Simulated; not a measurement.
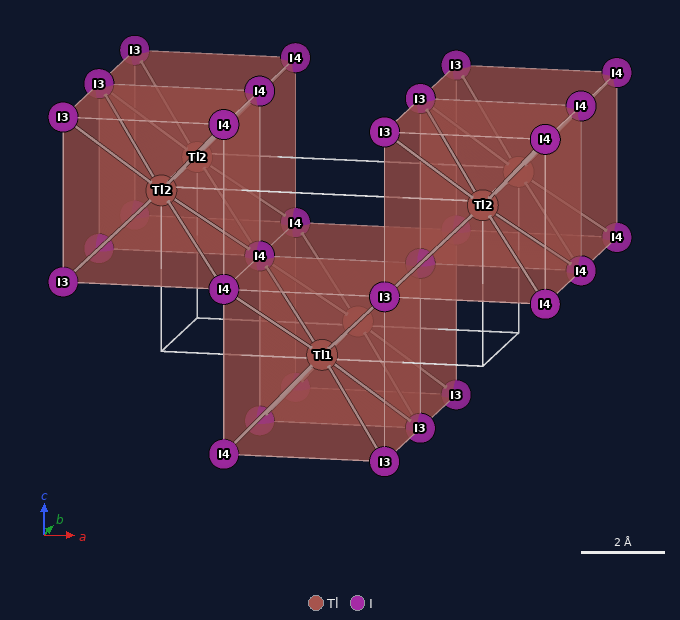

Figure 1. The structure (polyhedral view of the cell of the calculation, set on other vectors, seen slightly off an axis; polyhedra are completed across the faces of the cell; atoms are numbered from 1 in the order of the input).

**TlI: one change and its effect**

System: TlI (4 atoms in the cell).
Method of run A: DFT LDA+D3(BJ), scalar-relativistic, plane waves, PAW, no spin polarisation.

The structure derives from an entry of the Crystallography Open Database. Text and figures count atoms from 1; the logs count them from 0 in places.

Input file, run A:
```yaml
crystal:
  lattice:
    - [4.08289398, 0.0, 0.0]
    - [0.0, 3.9899286426, 0.0]
    - [0.0, 0.0, 7.9798572852]
  atoms:
    - { symbol: Tl, position: [-0.0236345079, 0.0, 0.5] }
    - { symbol: Tl, position: [0.0236345079, 0.0, 0.0] }
    - { symbol: I, position: [0.5, 0.5, 0.25] }
    - { symbol: I, position: [0.5, 0.5, 0.75] }
basis:
  ecutwfc: 420
kpoints:
  mp_grid: { grid: [8, 8, 4] }
hamiltonian:
  xc: lda
  pseudopotentials: { kind: paw }
  dispersion: d3bj
scf:
  occupations: { method: gaussian, width: 0.05 }
output:
  forces: true
  stress: true
  eigenvalues: true
```

Launched with:
```bash
dft run input.yaml --threads 1 --pin off --max-ram 2048MiB --backend cpu --events-out ev --progress --plain --runs-dir out
```

Hardware: 1 thread of Arm Neoverse N1, 98 GiB of memory available, shared host.

Output, shortened to warnings, some set-up lines, iterations and results (run A):
```
Warning: the engine holds no damping parameters fitted to this dispersion correction and functional, so the run takes those fitted to pbe (hamiltonian.dispersion, under Limitations)
Basis set: ecut = 420 eV, 2543 PW (Γ)
Symmetry: 8 space group operations
k-points: 75 of 256
Initial density: superposition of atomic densities (neutral atoms: chi_scale 0, normalization atom), corrected by the library's trained network
[...]
SCF iter   1: F=—  HF=-37008.428664 eV  |F-HF|=—  |Δ(HF+E_count)|=         —  Δρ=4.70e-3  dr2=2.17e-2  ethr=1.77e-3  ⟨swp⟩=8.3  Hψ=12013  notcnv=0  defer=5
SCF iter   2: F=—  HF=-37008.418682 eV  |F-HF|=—  |Δ(HF+E_count)|=   9.98e-3  Δρ=2.30e-3  dr2=5.55e-3  ethr=3.61e-5  ⟨swp⟩=2.1  Hψ=4564  notcnv=0  defer=26
SCF iter   3: F=—  HF=-37008.417208 eV  |F-HF|=—  |Δ(HF+E_count)|=   1.47e-3  Δρ=4.42e-4  dr2=2.28e-4  ethr=9.25e-6  ⟨swp⟩=2.1  Hψ=4104  notcnv=0  defer=26
SCF iter   4: F=—  HF=-37008.417150 eV  |F-HF|=—  |Δ(HF+E_count)|=   5.85e-5  Δρ=1.23e-4  dr2=2.87e-5  ethr=3.80e-7  ⟨swp⟩=2.0  Hψ=4832  notcnv=0  defer=26
SCF iter   5: F=—  HF=-37008.417140 eV  |F-HF|=—  |Δ(HF+E_count)|=   1.00e-5  Δρ=2.95e-5  dr2=1.09e-6  ethr=4.78e-8  ⟨swp⟩=2.1  Hψ=3545  notcnv=0  defer=26
SCF iter   6: F=-37008.417140 eV  HF=-37008.417140 eV  |F-HF|=4.09e-8  |Δ(HF+E_count)|=   1.99e-7  Δρ=6.49e-6  dr2=6.39e-8  ethr=1.67e-10  ⟨swp⟩=10.2  Hψ=13151  notcnv=0
SCF 1 converged in 6 iterations: F = -37008.417140 eV  dr2 = 6.39e-8
SCF converged after 6 iterations
Free energy (F): -37008.417140 eV
Harris-Foulkes:  -37008.417140 eV  (|F-HF|=4.09e-8)
Internal energy: -37008.417140 eV  (E = F + TS)
E sigma→0 (E₀):  -37008.417140 eV
Fermi energy:    8.312721 eV
--- Per-component energies (eV) ---
  E_band       = -710.367985
  E_kinetic    = 1045.572803
  E_local      = -5376.017954  (includes V_loc(G=0)·N_el)
  E_nonlocal   = 472.046054
  E_hartree    = 2537.838560
  E_xc         = -714.807985
  E_vxc        = -546.050252  (∫ρ·V_xc dr)
  E_paw        = -29051.374738  (= ΣΔE_a)
  E_vpaw       = -1381.585535  (= ΣTr[D̂ρ^β])
  E_aug_tail   = 0.000197  (compensation charges beyond the density's cutoff)
  E_ewald      = -5921.551653
  E_disp       = -1.401733  (pairwise vdW)
  E_core_change = 1.279308  (= ΣΔE_core)
  E_smearing   = -0.000000  (= −TS)
  E_closure    = 0.000000  (closes the sum)
  Σ components = -37008.417140   (vs F -37008.417140, Δ=0.00e0)
--- Forces (eV/Å), atoms counted from 1 ---
  atom   1  Tl     0.06034513     0.00000000     0.00000000
  atom   2  Tl    -0.06034513     0.00000000     0.00000000
  atom   3  I     -0.00000000     0.00000000     0.00000000
  atom   4  I     -0.00000000     0.00000000     0.00000000
  max |Σ_I F_I| component: 6.94e-18 eV/Å
--- Stress (GPa, compression-positive) ---
       -1.093463       0.000000       0.000000
        0.000000      -0.453394       0.000000
        0.000000       0.000000      -0.467864
  P = ⅓ Tr σ = -0.6716 GPa (-6.716 kbar)
```

For run B the input was changed thus:
```diff
-    - [4.08289398, 0.0, 0.0]
+    - [3.8969633052, 0.0, 0.0]
```

What does this change do to the results?

With the same functional and potentials, run B lies 0.6 meV per atom higher. The gap on the mesh goes from 0.82 to 0.54 eV. The pressure goes from −0.67 to 0.88 GPa. The largest force goes from 0.060 to 0.082 eV/Å. The volume per atom goes from 32.50 to 31.02 Å³. The number of SCF iterations is the same. The plane waves at Γ go from 2543 to 2443.

Output, shortened to warnings, some set-up lines, iterations and results (run B):
```
Warning: the engine holds no damping parameters fitted to this dispersion correction and functional, so the run takes those fitted to pbe (hamiltonian.dispersion, under Limitations)
Basis set: ecut = 420 eV, 2443 PW (Γ)
Symmetry: 8 space group operations
k-points: 75 of 256
Initial density: superposition of atomic densities (neutral atoms: chi_scale 0, normalization atom), corrected by the library's trained network
[...]
SCF iter   1: F=—  HF=-37008.424887 eV  |F-HF|=—  |Δ(HF+E_count)|=         —  Δρ=4.86e-3  dr2=2.05e-2  ethr=1.77e-3  ⟨swp⟩=8.1  Hψ=12217  notcnv=0  defer=3
SCF iter   2: F=—  HF=-37008.415985 eV  |F-HF|=—  |Δ(HF+E_count)|=   8.90e-3  Δρ=2.33e-3  dr2=4.99e-3  ethr=3.42e-5  ⟨swp⟩=2.0  Hψ=4461  notcnv=0  defer=28
SCF iter   3: F=—  HF=-37008.414669 eV  |F-HF|=—  |Δ(HF+E_count)|=   1.32e-3  Δρ=4.61e-4  dr2=2.22e-4  ethr=8.31e-6  ⟨swp⟩=2.0  Hψ=4053  notcnv=0  defer=28
SCF iter   4: F=—  HF=-37008.414628 eV  |F-HF|=—  |Δ(HF+E_count)|=   4.15e-5  Δρ=1.07e-4  dr2=2.21e-5  ethr=3.70e-7  ⟨swp⟩=2.1  Hψ=4821  notcnv=0  defer=28
SCF iter   5: F=—  HF=-37008.414624 eV  |F-HF|=—  |Δ(HF+E_count)|=   3.62e-6  Δρ=2.78e-5  dr2=8.89e-7  ethr=3.69e-8  ⟨swp⟩=2.1  Hψ=3397  notcnv=0  defer=28
SCF iter   6: F=-37008.414624 eV  HF=-37008.414624 eV  |F-HF|=2.07e-8  |Δ(HF+E_count)|=   1.86e-7  Δρ=5.68e-6  dr2=4.41e-8  ethr=1.67e-10  ⟨swp⟩=10.1  Hψ=13210  notcnv=0
SCF 1 converged in 6 iterations: F = -37008.414624 eV  dr2 = 4.41e-8
SCF converged after 6 iterations
Free energy (F): -37008.414624 eV
Harris-Foulkes:  -37008.414624 eV  (|F-HF|=2.07e-8)
Internal energy: -37008.414624 eV  (E = F + TS)
E sigma→0 (E₀):  -37008.414624 eV
Fermi energy:    8.937342 eV
--- Per-component energies (eV) ---
  E_band       = -674.243689
  E_kinetic    = 1047.570156
  E_local      = -5227.185962  (includes V_loc(G=0)·N_el)
  E_nonlocal   = 472.073952
  E_hartree    = 2481.145457
  E_xc         = -716.004783
  E_vxc        = -547.592787  (∫ρ·V_xc dr)
  E_paw        = -29051.280436  (= ΣΔE_a)
  E_vpaw       = -1381.392333  (= ΣTr[D̂ρ^β])
  E_aug_tail   = 0.000181  (compensation charges beyond the density's cutoff)
  E_ewald      = -6014.544979
  E_disp       = -1.467519  (pairwise vdW)
  E_core_change = 1.279308  (= ΣΔE_core)
  E_smearing   = -0.000000  (= −TS)
  E_closure    = -0.000000  (closes the sum)
  Σ components = -37008.414624   (vs F -37008.414624, Δ=0.00e0)
--- Forces (eV/Å), atoms counted from 1 ---
  atom   1  Tl     0.08237739     0.00000000     0.00000000
  atom   2  Tl    -0.08237739     0.00000000     0.00000000
  atom   3  I      0.00000000     0.00000000     0.00000000
  atom   4  I      0.00000000     0.00000000    -0.00000000
  max |Σ_I F_I| component: 6.31e-30 eV/Å
--- Stress (GPa, compression-positive) ---
        1.345358       0.000000       0.000000
        0.000000       0.661243       0.000000
        0.000000       0.000000       0.647453
  P = ⅓ Tr σ = 0.8847 GPa (8.847 kbar)
```

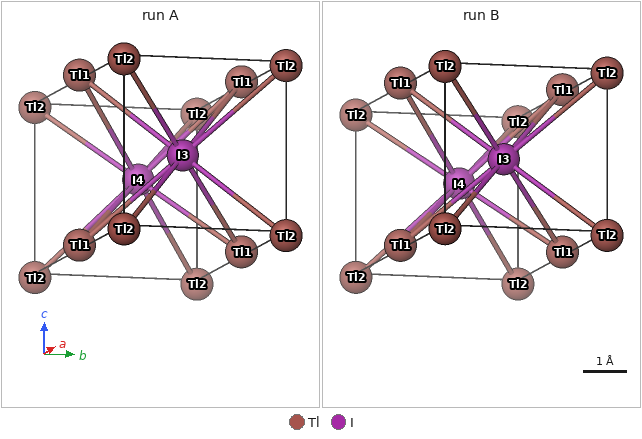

Figure 2. The two input geometries at one scale (ball-and-stick view of the cell of the calculation, set on other vectors, seen at an oblique angle). The atoms keep their places relative to the cell (all moves are under 0.005 Å). The drawn cell changes as follows: a stays at 7.980 Å, b stays at 3.990 Å, c 4.083 → 3.897 Å (−4.6 %); the volume changes by −4.6 %. Among the contacts that change: Tl1–I3 3.540 → 3.482 Å.

The two runs side by side:

| quantity | run A | run B |
| --- | --- | --- |
| outcome | converged | converged |
| free energy per atom (eV) | −9252.1043 | −9252.1037 |
| gap on the mesh (eV) | 0.82 | 0.54 |
| pressure (GPa) | −0.67 | 0.88 |
| volume per atom (Å³) | 32.50 | 31.02 |
| largest force (eV/Å) | 0.060 | 0.082 |
| SCF iterations | 6 | 6 |
| irreducible k-points | 75 | 75 |
| plane waves at Γ | 2543 | 2443 |
| wall time (shared host) | 36 s | 35 s |

For both runs: Warnings: the dispersion correction has no parameters fitted for this combination and takes those fitted for PBE. Spin–orbit coupling is left out, which matters for Tl.
